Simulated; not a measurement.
The same kind of calculation was made for two systems.

**A.** AlN, space group P6_3mc.

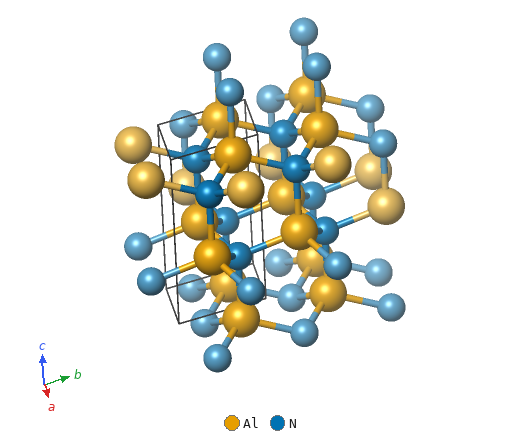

The structure (aluminium orange, nitrogen blue). 2×2×1 cells are drawn. Some periodic images of atoms are drawn too.

```xyz
4
Lattice="3.0888 0.0000 0.0000 -1.5444 2.6749 0.0000 0.0000 0.0000 4.9433" Properties=species:S:1:pos:R:3 pbc="T T T"
Al    0.0000    1.7833   -0.0049
Al    1.5444    0.8916    2.4668
N     0.0000    1.7833    1.8834
N     1.5444    0.8916    4.3550
```

Computed with an electronic-structure code: DFT LDA, scalar-relativistic, plane waves, PAW. Run with cutoff 420 eV, 9×9×6 k-mesh, fixed occupations. The crystal is polar: long-wave LO modes that the supercell lacks would add about -173 meV at 0 K by a Fröhlich model.

**B.** FeAs2 (Lollingite), space group Pnnm.

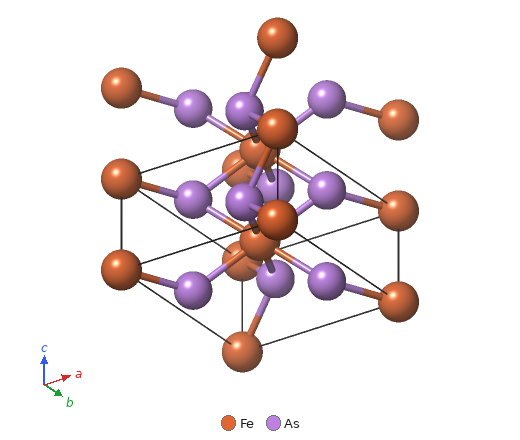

The structure (iron orange, arsenic purple). 1×1×2 cells are drawn.

```
Fe As
1.0
     5.20299    0.00000    0.00000
     0.00000    5.85814    0.00000
     0.00000    0.00000    2.82223
Fe As
2 4
Cartesian
  0.0000 0.0000 0.0000
  2.6015 2.9291 1.4111
  0.9357 2.1108 0.0000
  4.2673 3.7474 0.0000
  3.5372 0.8183 1.4111
  1.6658 5.0399 1.4111
```

Method: DFT LDA, scalar-relativistic, plane waves, PAW. Run with cutoff 420 eV, 8×6×12 k-mesh, fixed occupations. This run has no spin polarisation, although Fe can carry a moment. The crystal is polar: long-wave LO modes that the supercell lacks would add about -20 meV at 0 K by a Fröhlich model. The expansion comes from force constants on a 2×2×4 mesh, too coarse for the soft acoustic modes that set it at low temperature. Spin–orbit coupling is left out, which can shift and split bands of the heavier elements.

The database entry behind the starting cell differs from later determinations by our own check (inner coordinate u about 0.002 short), so it need not match the best structure at ambient conditions.

Question: For which is the mean eps_inf larger?

Screening grows as the gap shrinks, and B has the smaller gap (0.22 eV against 4.42 eV). B: 28.9, against 4.47 for A. The difference is 24.4, a factor of 6.5.

For A:

ε∞:

```
4.40 0.00 0.00
0.00 4.40 0.00
0.00 0.00 4.62
```

For B:

ε∞:

```
25.98  0.00  0.00
 0.00 37.06  0.00
 0.00  0.00 23.55
```

Wall times in the study that this comes from, which may hold more runs than are used here (LDA, FeAs2; AlN, cutoff 420 eV), all on 1 × NVIDIA GB200 with 16 threads of Arm Neoverse V2, shared host:

| run | atoms | k-mesh | q-mesh | dense mesh | runs | wall time |
| --- | --- | --- | --- | --- | --- | --- |
| SCF | 4 to 6 | 4×4×6 to 6×6×4 | – | – | 2 | 1.6 to 2 s each |
| cell relaxation | 4 to 6 | 4×4×8 to 12×12×6 | – | – | 9 | 3.1 to 6.9 s each |
| SCF, dense-mesh levels and bands, from a saved state | 4 to 6 | 9×9×6 to 8×6×12 | – | 8×6×14 to 18×18×10 | 2 | 1.6 to 2.1 s each |
| SCF and states at listed k-points, from a saved state | 4 to 6 | 9×9×6 to 12×12×6 | – | – | 10 | 1.4 to 2.2 s each |
| DFPT phonons | 4 to 6 | 9×9×6 to 12×12×6 | various | – | 11 | 2.1 to 42 s each |
| SCF and states at listed k-points | 12 to 128 | 2×2×2 to 3×3×3 | – | – | 125 | 1.4 to 8.1 s each |

[Launcher and loader lines and one remark on files are left out of these logs.]

[Logs are printed without paths, hosts, clocks, repeated set-up lines and the standing remarks that a program may print on its own settings, such as how far it seeks lower states.]

[Hosts, paths, dates, database ids (printed as entryN), source tags and the programs' standing remarks are cut or masked in the printed files.]
